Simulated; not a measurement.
# Counting the atoms in a cell of ZrPt

ZrPt (space group Cmcm, No. 63); a = 3.400 Å, b = 10.301 Å and c = 4.262 Å. This is the relaxed structure, by PBEsol.

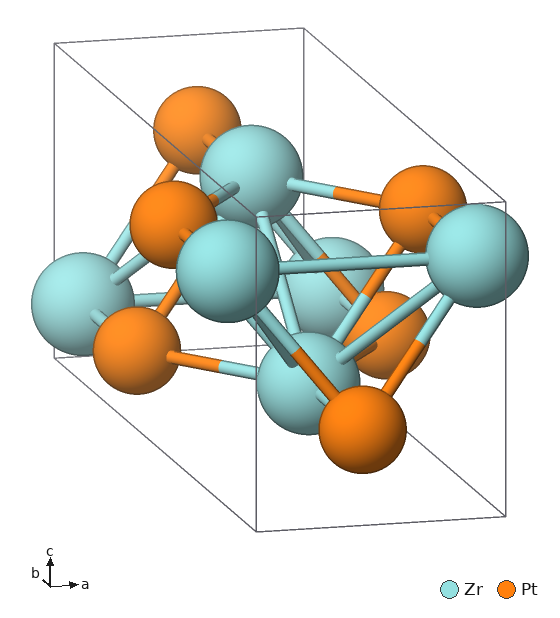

The picture shows more atoms than one cell owns: a corner is shared by eight cells, an edge by four and a face by two. That gives:

| element | place | drawn | share of each | atoms |
| --- | --- | --- | --- | --- |
| Zr | on a face | 4 | 1/2 | 2 |
| Zr | inside | 2 | 1 | 2 |
| Pt | on a face | 4 | 1/2 | 2 |
| Pt | inside | 2 | 1 | 2 |

So the cell holds 4 Zr and 4 Pt, which is four formula units of ZrPt.

Its volume is 149.27 Å³ and the atoms in it weigh 1145.23 u, so the density is 1145.23 × 1.6605 / 149.27 = 12.74 g/cm³.

Whether ZrPt takes this structure at room conditions isn't tested here.

Cost of the run (cell relaxation, PBEsol, spin-orbit, ZrPt, 4 atoms, k-mesh 12×12×8, cutoff 420 eV): 4.7 min of wall time on 4 threads of Arm Neoverse V2, shared host.
